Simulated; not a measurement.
# N2O on TiO2 (Anatase) (101), part 3 of 4

Aim: for TiO2 (Anatase), cut and relax a (101) slab, then find where and how strongly N2O adsorbs.

DFT PBE+D3(BJ), scalar-relativistic, plane waves, PAW. Earlier steps stand in the parts before.

## (5) Start: N2O, hollow (nearest O)

input.yaml, as its differences from that of step 4:

```diff
@@ -42,5 +42,5 @@
     - { symbol: O, position: [0.7645213797, 0.058090299, 0.5823487035] }
-    - { symbol: "N", position: [0.2645213797, 0.058090299, 0.6435674987] }
-    - { symbol: "N", position: [0.2645213797, 0.058090299, 0.6803639022] }
-    - { symbol: O, position: [0.2645213797, 0.058090299, 0.7191140971] }
+    - { symbol: "N", position: [0.0491600863, 0.1966445561, 0.61621442] }
+    - { symbol: "N", position: [0.0491600863, 0.1966445561, 0.6530108235] }
+    - { symbol: O, position: [0.0491600863, 0.1966445561, 0.6917610184] }
 basis:
```

The run is started by

```sh
> dft run input.yaml --threads 8 --pin off --max-ram 22528MiB --backend cpu --events-out ev --progress --plain --runs-dir out
```

Standard output:

```text
Warning: RAYON_NUM_THREADS=8 ignored (pool sized by the plan → 8); use --threads N
Engine: dft, x86_64-unknown-linux-gnu
Pseudopotentials: kind: paw
Pseudopotential: O, paw, valence charge 6, recommended cutoff 420 eV (normal), O.paw
Pseudopotential: Ti, paw, valence charge 12, recommended cutoff 420 eV (normal), Ti.paw
Pseudopotential: N, paw, valence charge 5, recommended cutoff 420 eV (normal), N.paw
Functional definition: PBE
  parameter kappa = 0.804
  parameter beta = 0.06672455060314922
  exchange = pbe_x(kappa = kappa, mu = beta*pi^2/3)
  correlation = pbe_c(beta = beta)
Crystal: 39 atoms, lattice volume = 1197.217 Å³
Basis set: ecut = 420 eV, 23399 PW (Γ), exchange–correlation on 108×80×432 points (8 copies of the dense FFT grid, shifted against one another)
Bands: 191, of which v1, the nominal top of the filled ones, is band 152 counted from 1 (151 counted from 0)
Symmetry: 1 space group operations
Space group: P1 (ITA 1), of the structure as read, at distance tolerance 1.1e-4 Å
k-points: 11 of 20 (time reversal used)
Non-local potential: O, projectors of the file, l = 0: 2, l = 1: 2, l = 2: 1
Non-local potential: Ti, projectors of the file, l = 0: 3, l = 1: 2, l = 2: 3, l = 3: 1
Non-local potential: N, projectors of the file, l = 0: 2, l = 1: 2, l = 2: 1
PAW form: soft (Blöchl's): semilocal exchange-correlation on the pseudo side does not see the compensation charge
PAW one-centre angular grid: O, 110 points (default); XC on 64 Gauss nodes
PAW one-centre angular grid: Ti, 590 points (default); XC on 64 Gauss nodes
PAW one-centre angular grid: N, 110 points (default); XC on 64 Gauss nodes
Initial density: superposition of atomic densities (neutral atoms: chi_scale 0, normalization atom), corrected by the library's trained network
Initial wavefunctions: pseudopotential atomic-orbital guess
Functional: x = pbe(κ = 0.804, μ = 0.2195149727645171), c = pbe(β = 0.06672455060314922)
SCF iter   1: F=—  HF=-44999.006585 eV  |F-HF|=—  |Δ(HF+E_count)|=         —  Δρ=4.15e-3  dr2=2.57e-1  ethr=1.77e-3  p=-0.008 e·Å  D=-1.14e-3 V/Å  ΔV_dip=0.03 eV  dr2_dipole=6.86e-2  V_vac-E_F(+/−)=5.78/5.74 eV  ⟨swp⟩=6.7  Hψ=8203  notcnv=0  defer=18
efield: sawtooth ramp at fractional position 0.9343 (placed from the atoms, in the widest stretch of the axis that holds none; the zero of the levels goes with the place), width 0.1000; the density the first Hamiltonian is built on has a dipole p = -0.008 e·Å; the dipole correction subtracts the counter field D = -1.14e-3 V/Å, which shifts the + side's vacuum level by +0.03 eV against the − side's; the planar-averaged density in the ramp window peaks in size at 1.0e-5 e/Å³
preconditioner: auto → Resta (q_TF=auto, 2.171 Å⁻¹)  ε∞=3.5  [insulator: Δε(μ)=1.946 eV  Ē_g=9.806 eV  σ=0.050 eV  W_gap=1.00  n_scr=204 (ndim 8)  ℏωp=15.5 eV  f_vac=0.609  D(μ)=0.00/eV (n_scr^D=0)  ε∞_Penn≈3.5  vacuum switching on, ρ_ref=7.0e-3 e/Å³]
SCF iter   2: F=—  HF=-44999.003028 eV  |F-HF|=—  |Δ(HF+E_count)|=   3.56e-3  Δρ=3.69e-3  dr2=1.59e-1  ethr=8.45e-5  p=-0.222 e·Å  D=-3.36e-2 V/Å  ΔV_dip=1.03 eV  dr2_dipole=1.05e-2  V_vac-E_F(+/−)=6.65/5.62 eV  ⟨swp⟩=2.0  Hψ=3615  notcnv=0  defer=378
SCF iter   3: F=—  HF=-44998.982241 eV  |F-HF|=—  |Δ(HF+E_count)|=   2.08e-2  Δρ=1.26e-3  dr2=1.33e-2  ethr=5.24e-5  p=-0.169 e·Å  D=-2.56e-2 V/Å  ΔV_dip=0.78 eV  dr2_dipole=1.29e-3  V_vac-E_F(+/−)=6.47/5.68 eV  ⟨swp⟩=2.5  Hψ=2924  notcnv=0  defer=378
SCF iter   4: F=—  HF=-44998.984897 eV  |F-HF|=—  |Δ(HF+E_count)|=   2.66e-3  Δρ=6.62e-4  dr2=4.29e-3  ethr=4.39e-6  p=-0.204 e·Å  D=-3.09e-2 V/Å  ΔV_dip=0.95 eV  dr2_dipole=6.70e-5  V_vac-E_F(+/−)=6.61/5.67 eV  ⟨swp⟩=2.0  Hψ=3550  notcnv=0  defer=347
SCF iter   5: F=—  HF=-44998.985473 eV  |F-HF|=—  |Δ(HF+E_count)|=   5.76e-4  Δρ=3.00e-4  dr2=1.07e-3  ethr=1.41e-6  p=-0.207 e·Å  D=-3.13e-2 V/Å  ΔV_dip=0.96 eV  dr2_dipole=3.85e-5  V_vac-E_F(+/−)=6.64/5.68 eV  ⟨swp⟩=2.0  Hψ=2858  notcnv=0  defer=347
SCF iter   6: F=—  HF=-44998.985548 eV  |F-HF|=—  |Δ(HF+E_count)|=   7.45e-5  Δρ=1.14e-4  dr2=1.44e-4  ethr=3.51e-7  p=-0.206 e·Å  D=-3.11e-2 V/Å  ΔV_dip=0.95 eV  dr2_dipole=7.89e-6  V_vac-E_F(+/−)=6.63/5.68 eV  ⟨swp⟩=2.0  Hψ=2605  notcnv=0  defer=347
SCF iter   7: F=—  HF=-44998.985574 eV  |F-HF|=—  |Δ(HF+E_count)|=   2.58e-5  Δρ=5.92e-5  dr2=5.17e-5  ethr=4.75e-8  p=-0.204 e·Å  D=-3.08e-2 V/Å  ΔV_dip=0.95 eV  dr2_dipole=1.09e-6  V_vac-E_F(+/−)=6.63/5.68 eV  ⟨swp⟩=2.0  Hψ=2858  notcnv=0  defer=347
SCF iter   8: F=-44998.985577 eV  HF=-44998.985575 eV  |F-HF|=2.40e-6  |Δ(HF+E_count)|=   1.01e-6  Δρ=2.74e-5  dr2=8.78e-6  ethr=7.40e-9  p=-0.202 e·Å  D=-3.05e-2 V/Å  ΔV_dip=0.94 eV  dr2_dipole=9.96e-9  V_vac-E_F(+/−)=6.62/5.68 eV  ⟨swp⟩=19.8  Hψ=21543  notcnv=0
SCF 1 converged in 8 iterations: F = -44998.985577 eV  dr2 = 8.78e-6
relax step   1: F+E_penalty+E_count = -44998.98557692 eV  Δ(F+E_penalty+E_count) = +0.000e0 eV  max|allowed force component| = 1.496e0 eV/Å  Δτ_max = 0.0000 Å  (8 SCF iters, dr2 threshold 2.25e-5 eV, accepted)
[... from here on, the SCF cycles and remarks between the steps are left out, and one step in 2 is shown ...]
relax step   2: F+E_penalty+E_count = -44999.64605424 eV  Δ(F+E_penalty+E_count) = -6.605e-1 eV  max|allowed force component| = 7.154e-1 eV/Å  Δτ_max = 0.1947 Å  (7 SCF iters, dr2 threshold 1.00e-4 eV, accepted)
relax step   4: F+E_penalty+E_count = -45000.06439240 eV  Δ(F+E_penalty+E_count) = -1.506e-1 eV  max|allowed force component| = 2.210e-1 eV/Å  Δτ_max = 0.1973 Å  (7 SCF iters, dr2 threshold 3.32e-5 eV, accepted)
relax step   6: F+E_penalty+E_count = -45000.22213078 eV  Δ(F+E_penalty+E_count) = -6.169e-2 eV  max|allowed force component| = 4.750e-1 eV/Å  Δτ_max = 0.1924 Å  (9 SCF iters, dr2 threshold 1.51e-5 eV, accepted)
relax step   8: F+E_penalty+E_count = -45000.29011755 eV  Δ(F+E_penalty+E_count) = -2.588e-2 eV  max|allowed force component| = 2.304e-1 eV/Å  Δτ_max = 0.2000 Å  (7 SCF iters, dr2 threshold 3.58e-5 eV, accepted)
relax step  10: F+E_penalty+E_count = -45000.32198572 eV  Δ(F+E_penalty+E_count) = -2.019e-2 eV  max|allowed force component| = 1.832e-1 eV/Å  Δτ_max = 0.2000 Å  (7 SCF iters, dr2 threshold 1.00e-4 eV, accepted)
relax step  12: F+E_penalty+E_count = -45000.32972423 eV  Δ(F+E_penalty+E_count) = -7.739e-3 eV  max|allowed force component| = 1.843e-1 eV/Å  Δτ_max = 0.1000 Å  (10 SCF iters, accepted)
relax step  14: F+E_penalty+E_count = -45000.34444666 eV  Δ(F+E_penalty+E_count) = -8.844e-3 eV  max|allowed force component| = 1.423e-1 eV/Å  Δτ_max = 0.1500 Å  (5 SCF iters, dr2 threshold 1.00e-4 eV, accepted)
relax step  16: F+E_penalty+E_count = -45000.35186079 eV  Δ(F+E_penalty+E_count) = -4.643e-3 eV  max|allowed force component| = 5.794e-1 eV/Å  Δτ_max = 0.1956 Å  (9 SCF iters, dr2 threshold 2.88e-6 eV, accepted)
relax step  18: F+E_penalty+E_count = -45000.37450472 eV  Δ(F+E_penalty+E_count) = -9.072e-3 eV  max|allowed force component| = 7.299e-2 eV/Å  Δτ_max = 0.2000 Å  (8 SCF iters, dr2 threshold 2.66e-6 eV, accepted)
relax step  20: F+E_penalty+E_count = -45000.39138740 eV  Δ(F+E_penalty+E_count) = -1.054e-2 eV  max|allowed force component| = 5.117e-1 eV/Å  Δτ_max = 0.1934 Å  (6 SCF iters, dr2 threshold 4.31e-5 eV, accepted)
relax step  22: F+E_penalty+E_count = -45000.41421505 eV  Δ(F+E_penalty+E_count) = -1.134e-2 eV  max|allowed force component| = 3.294e-1 eV/Å  Δτ_max = 0.1944 Å  (6 SCF iters, dr2 threshold 9.73e-5 eV, accepted)
relax step  24: F+E_penalty+E_count = -45000.43488641 eV  Δ(F+E_penalty+E_count) = -1.181e-2 eV  max|allowed force component| = 5.723e-1 eV/Å  Δτ_max = 0.1974 Å  (6 SCF iters, dr2 threshold 1.00e-4 eV, accepted)
relax step  26: F+E_penalty+E_count = -45000.46009453 eV  Δ(F+E_penalty+E_count) = -1.175e-2 eV  max|allowed force component| = 2.238e-1 eV/Å  Δτ_max = 0.1949 Å  (7 SCF iters, dr2 threshold 5.24e-5 eV, accepted)
relax step  28: F+E_penalty+E_count = -45000.48290381 eV  Δ(F+E_penalty+E_count) = -1.268e-2 eV  max|allowed force component| = 4.644e-1 eV/Å  Δτ_max = 0.1950 Å  (6 SCF iters, dr2 threshold 8.99e-5 eV, accepted)
relax step  30: F+E_penalty+E_count = -45000.51076147 eV  Δ(F+E_penalty+E_count) = -1.298e-2 eV  max|allowed force component| = 3.072e-1 eV/Å  Δτ_max = 0.1947 Å  (7 SCF iters, dr2 threshold 1.75e-5 eV, accepted)
relax step  32: F+E_penalty+E_count = -45000.53565859 eV  Δ(F+E_penalty+E_count) = -1.155e-2 eV  max|allowed force component| = 3.062e-1 eV/Å  Δτ_max = 0.1919 Å  (7 SCF iters, dr2 threshold 5.02e-5 eV, accepted)
relax step  34: F+E_penalty+E_count = -45000.55661678 eV  Δ(F+E_penalty+E_count) = -1.006e-2 eV  max|allowed force component| = 1.039e-1 eV/Å  Δτ_max = 0.1936 Å  (7 SCF iters, dr2 threshold 2.42e-5 eV, accepted)
relax step  36: F+E_penalty+E_count = -45000.56120432 eV  Δ(F+E_penalty+E_count) = -4.707e-4 eV  max|allowed force component| = 3.613e-2 eV/Å  Δτ_max = 0.0355 Å  (9 SCF iters, accepted)
relax step  38: F+E_penalty+E_count = -45000.56142557 eV  Δ(F+E_penalty+E_count) = -4.595e-5 eV  max|allowed force component| = 2.386e-2 eV/Å  Δτ_max = 0.0030 Å  (7 SCF iters, accepted)
WARN: The output density's exchange-correlation potential varies sharply where the density is thin. Do not read a vacuum level from v_tot or v_xc, or from such a field of the output density. On a cell that repeats whose density bears no net charge and no dipole along the vacuum's axis use v_es (v_loc + v_h of the components); under efield.dipole_correction with no amplitude use v_es + v_field, which holds any external_charges[].barrier, or the levels of the report's work_function block, which leave it out; under a non-zero efield.amplitude the vacuum is tilted and has no level; on a cell that repeats and bears such a dipole with no correction it is tilted too, and efield.dipole_correction with no amplitude gives each side of its ramp a level where efield: is served; in a cell that repeats whose density bears a net charge (total_charge, or a fill off its count) it is curved and has none; of a slab under crystal.periodic whose density bears no net charge use v_es, which has a level on each side, short of where the two are joined; of another it falls or rises all the way out and has none; of a slab beside external_charges read slab_vacuum_level instead, which it has where they leave it neutral. The grid or the basis barely resolves most such structure, and the values can differ between equally converged runs; as a rule a tighter scf.convergence.dr2_threshold does not remove it. Where the density itself ripples (under the LDA too) a higher basis.ecutwfc lessens it. The files hold the spikes' plane waves up to the density's cutoff. Files: v_tot_of_output_density and the like, and their columns of v_z.tsv (output.write_potential); v_xc_of_output_density and the like, and their columns of v_comp_z.tsv (output.write_potential_components). Measured: with its Gaussian average of σ = 0.25 Å subtracted twice, the exchange-correlation potential is over 0.1 eV at 240 of the grid points where the equally averaged density (valence and model cores) is under 1e-3 e/Å³, and 0.275 eV at the most among them, at an averaged density of 1.3e-6 e/Å³. The input density's (outcome.potential() and, of a run that writes arrays, v_tot and v_xc) is over 0.1 eV, so measured, at 196 points of its own thin density, 0.206 eV at the most. See output.write_potential in the manual, Limitations
SCF converged after 7 iterations
Free energy (F): -45000.561426 eV
Harris-Foulkes:  -45000.561426 eV  (|F-HF|=1.54e-9)
Internal energy: -45000.561426 eV  (E = F + TS)
E sigma→0 (E₀):  -45000.561426 eV
Fermi energy:    -0.666976 eV
Dipole field:    D = -0.004807 V/Å  (p = -0.031807 e·Å, saw-weighted, corrected)
Work function:   Φ+ = 5.8474 eV   Φ− = 5.6997 eV
Levels:          The Fermi level and band energies are counted from a zero that moves with the ramp; work functions are not
--- Per-component energies (eV) ---
  E_band       = -5502.676938
  E_kinetic    = 7893.451357
  E_local      = -462296.972427  (includes V_loc(G=0)·N_el)
  E_nonlocal   = 1326.504752
  E_hartree    = 227239.758185
  E_xc         = -3137.010574
  E_vxc        = -3972.218797  (∫ρ·V_xc dr)
  E_paw        = -16745.482643  (= ΣΔE_a)
  E_vpaw       = -2931.092012  (= ΣTr[D̂ρ^β])
  E_aug_tail   = 0.062772  (compensation charges beyond the density's cutoff)
  E_efield     = 0.000076  (sawtooth field / dipole correction)
  E_vefield    = -1.918235  (∫n·V_field dr)
  E_ewald      = 200725.837937
  E_disp       = -6.710861  (pairwise vdW)
  E_smearing   = -0.000000  (= −TS)
  E_closure    = -0.000000  (closes the sum)
  Σ components = -45000.561426   (vs F -45000.561426, Δ=0.00e0)
--- Forces (eV/Å), atoms counted from 1 ---
  atom   1  O      0.00011338    -1.83006190     1.02242242
  atom   2  O     -0.00011954    -1.84043710     1.01495950
  atom   3  Ti    -0.00401722     3.80356914     1.73038039
  atom   4  Ti     0.00403051     3.80991740     1.72859169
  atom   5  O     -0.00182541     0.29443006    -1.09815603
  atom   6  O      0.00183253     0.29717504    -1.10315779
  atom   7  O     -0.01053659     0.39920145    -0.11181969
  atom   8  O      0.01051572     0.40071915    -0.11224109
  atom   9  Ti     0.00005607    -1.58201139    -1.80896295
  atom  10  Ti    -0.00005030    -1.56413776    -1.73611848
  atom  11  O      0.00242844    -1.04292188    -0.49178435
  atom  12  O     -0.00236068    -1.05264979    -0.47706558
  atom  13  O      0.00206178    -0.14264366    -0.16176178
  atom  14  O     -0.00243393    -0.10685325    -0.04799035
  atom  15  Ti    -0.03865129    -0.08449451     0.97102010
  atom  16  Ti     0.03882016    -0.01448162     0.92084363
  atom  17  O      0.00890985     0.12034482    -0.11974903
  atom  18  O     -0.00862458     0.13159595    -0.11331432
  atom  19  O      0.00004986    -0.00186615     0.00011714
  atom  20  O      0.00023241    -0.00128612    -0.00022048
  atom  21  Ti    -0.00004384     0.00823069    -0.00036745
  atom  22  Ti    -0.00008806     0.00913241    -0.00014284
  atom  23  O      0.00016505    -0.00431166     0.00131071
  atom  24  O     -0.00015462    -0.00406396     0.00203845
  atom  25  O     -0.00004086    -0.00081852    -0.00174493
  atom  26  O      0.00021692    -0.00105383    -0.00467081
  atom  27  Ti     0.00237013    -0.00245656    -0.00517613
  atom  28  Ti    -0.00224554    -0.00166581    -0.00305855
  atom  29  O     -0.00003103     0.00185963    -0.00115963
  atom  30  O     -0.00105948     0.00017065    -0.00081005
  atom  31  O     -0.00130303     0.00084876    -0.00014454
  atom  32  O      0.00261911    -0.00107215     0.00013430
  atom  33  Ti    -0.00068370    -0.00141594     0.00143805
  atom  34  Ti    -0.00039462    -0.00001167     0.00173992
  atom  35  O      0.00012376     0.00360273     0.00160447
  atom  36  O     -0.00001121    -0.00029124     0.00179066
  atom  37  N      0.00075825    -0.00220749     0.01353462
  atom  38  N     -0.00133965     0.00841617    -0.02386433
  atom  39  O      0.00070754    -0.00594396     0.01156249
  max |Σ_I F_I| component: 5.61e-5 eV/Å
--- Band table (eV; the first three rows and the last of 11) ---
[... 4 lines left out ...]
--- Relaxed structure (38 steps of the walk, 37 accepted, 0 SCFs on fresh bases) ---
  F+E_penalty+E_count = -45000.56142557 eV   max|allowed force component| = 2.386e-2 eV/Å
  atoms:
    - { symbol: O, position: [0.15765375019999997, 0.6306150009999999, 0.27678710609999996] }
    - { symbol: O, position: [0.6576537501999999, 0.6306150009999999, 0.27678710609999996] }
    - { symbol: Ti, position: [0.06768933109999999, 0.27075732439999994, 0.30065159469999997] }
    - { symbol: Ti, position: [0.5676893311, 0.27075732439999994, 0.30065159469999997] }
    - { symbol: O, position: [0.299576083, 0.19830433209999995, 0.3054564209999999] }
    - { symbol: O, position: [0.799576083, 0.19830433209999995, 0.3054564209999999] }
    - { symbol: O, position: [0.47772491189999994, 0.9108996477999999, 0.32451608339999993] }
    - { symbol: O, position: [0.9777249119, 0.9108996477999999, 0.32451608339999993] }
    - { symbol: Ti, position: [0.20961166389999997, 0.8384466554999999, 0.3293209096999999] }
    - { symbol: Ti, position: [0.7096116639, 0.8384466554999999, 0.3293209096999999] }
    - { symbol: O, position: [0.11964724469999997, 0.4785889788999999, 0.3531853982999999] }
    - { symbol: O, position: [0.6196472446999999, 0.4785889788999999, 0.3531853982999999] }
    - { symbol: O, position: [0.22534308129999994, 0.9013723252999999, 0.3914643657999999] }
    - { symbol: O, position: [0.7253430812999999, 0.9013723252999999, 0.3914643657999999] }
    - { symbol: Ti, position: [0.13537866219999997, 0.5415146486999999, 0.41532885439999995] }
    - { symbol: Ti, position: [0.6353786622, 0.5415146486999999, 0.41532885439999995] }
    - { symbol: O, position: [0.3672654141, 0.46906165639999997, 0.4201336806999999] }
    - { symbol: O, position: [0.8672654141, 0.46906165639999997, 0.4201336806999999] }
    - { symbol: O, position: [0.5454464763456774, 0.18134450010757072, 0.4387665707019854] }
    - { symbol: O, position: [0.04523200554489659, 0.18138318964577185, 0.43875518212563897] }
    - { symbol: Ti, position: [0.2749264071926726, 0.099709963502271, 0.44264695528839915] }
    - { symbol: Ti, position: [0.7749760950497455, 0.09986288120514236, 0.44314763357387377] }
    - { symbol: O, position: [0.1887868667848641, 0.7556121303711678, 0.4685237125218032] }
    - { symbol: O, position: [0.6893089698344985, 0.7566200206503096, 0.4686518944935586] }
    - { symbol: O, position: [0.29769991368593574, 0.19055215379690615, 0.5047166920050019] }
    - { symbol: O, position: [0.7981945635716218, 0.1931937074784763, 0.5055904126458496] }
    - { symbol: Ti, position: [0.20591480025261807, 0.8235234339191498, 0.5347443795431573] }
    - { symbol: Ti, position: [0.7063950561340444, 0.8254054219745921, 0.5348612090459761] }
    - { symbol: O, position: [0.438145252143873, 0.7521560382530019, 0.5356522141130595] }
    - { symbol: O, position: [0.9377913008366315, 0.7513861655319385, 0.5359234551921062] }
    - { symbol: O, position: [0.6160827124420934, 0.4693746532783374, 0.5611705712560691] }
    - { symbol: O, position: [0.11864831568690982, 0.4695540121962179, 0.5612090289831804] }
    - { symbol: Ti, position: [0.34208977237262683, 0.3672859455201822, 0.554427283703338] }
    - { symbol: Ti, position: [0.8417825756128017, 0.3682394167742069, 0.5561149967124212] }
    - { symbol: O, position: [0.2631282736873204, 0.05335227549893112, 0.5820558860577684] }
    - { symbol: O, position: [0.763208161804942, 0.0512221585694503, 0.5826115892106705] }
    - { symbol: N, position: [0.0015216656897623759, -0.013605483204396527, 0.6642706068445938] }
    - { symbol: N, position: [-0.05227815629043408, -0.21616459276668898, 0.6500025304153216] }
    - { symbol: O, position: [-0.10977371692008424, -0.4322981153526349, 0.6357818713516916] }
```

Run time: 26 min. Hardware: 8 threads of Intel Xeon 6975P-C (Granite Rapids), shared host; peak memory 8.1 GiB.

The steps of the relaxation:

```csv
step,energy from step 1 (eV/cell),largest force component (eV/Å)
1,0.0000,1.4964
2,-0.6605,0.7154
3,-0.9282,0.3812
4,-1.0788,0.2210
5,-1.1749,0.2120
6,-1.2366,0.4750
7,-1.2787,0.2999
8,-1.3045,0.2304
9,-1.3162,0.5559
10,-1.3364,0.1832
11,-1.3273,0.8245
12,-1.3441,0.1843
13,-1.3500,0.3548
14,-1.3589,0.1423
15,-1.3616,0.1338
16,-1.3663,0.5794
17,-1.3799,0.1728
18,-1.3889,0.0730
19,-1.3953,0.4916
20,-1.4058,0.5117
21,-1.4173,0.3995
22,-1.4286,0.3294
23,-1.4375,0.5137
24,-1.4493,0.5723
25,-1.4628,0.3620
26,-1.4745,0.2238
27,-1.4846,0.4851
28,-1.4973,0.4644
29,-1.5122,0.2478
30,-1.5252,0.3072
31,-1.5385,0.2624
32,-1.5501,0.3062
33,-1.5610,0.2183
34,-1.5710,0.1039
35,-1.5752,0.0492
36,-1.5756,0.0361
37,-1.5758,0.0336
38,-1.5758,0.0239
```

Step 1 is the start. Step 11 was tried and not accepted.

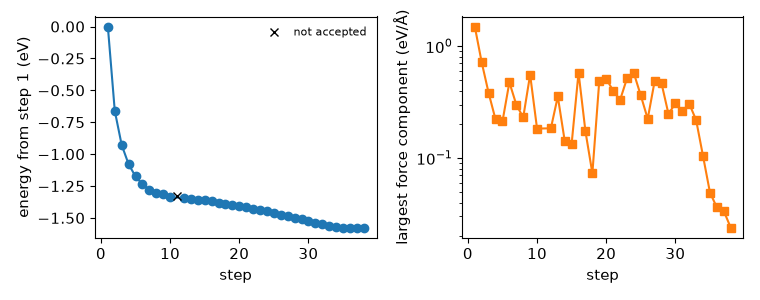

Energy and largest force along the relaxation.

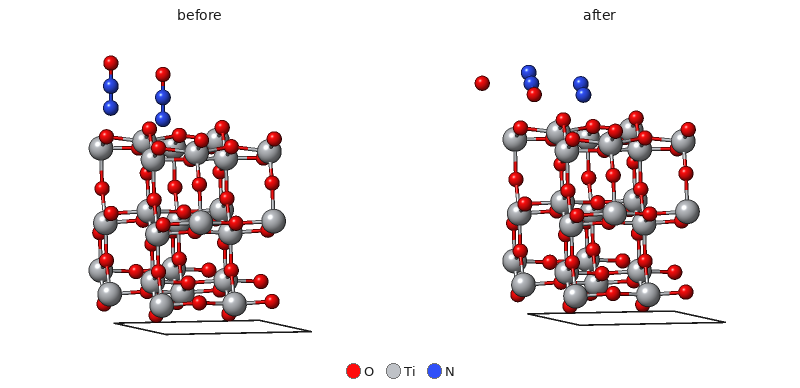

The structure before (left) and after (right) the relaxation, drawn at the same scale.

From the log: gap on the mesh 1.99 eV; ionisation potential 6.84 eV (top face), 6.70 eV (bottom face); electron affinity 4.85 eV (top face), 4.70 eV (bottom face); dipole along +c -0.032 e·Å per cell.

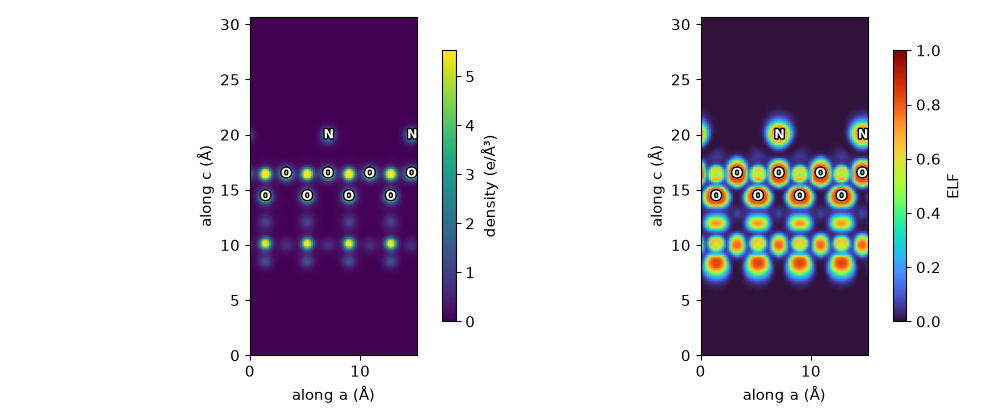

Density (left) and ELF (right) in a lattice plane of the grid's cell (edges 7.57 and 30.71 Å, at 0.757 of the third edge), which holds O and N. Only atoms in the plane are labelled; the density scale stops at 5.53 e/Å³. Both are smooth fields of the valence electrons: close to the nuclei they are not physical.

Maxima of ELF outside the ion cores: 0.94 beside N, off the lines to its neighbours, 0.7 Å from N; 0.89 beside O, off the lines to its neighbours, 0.6 Å from O; 0.85 in the shell around O, 0.6 Å from O.

(Continued in part 4 of 4.)
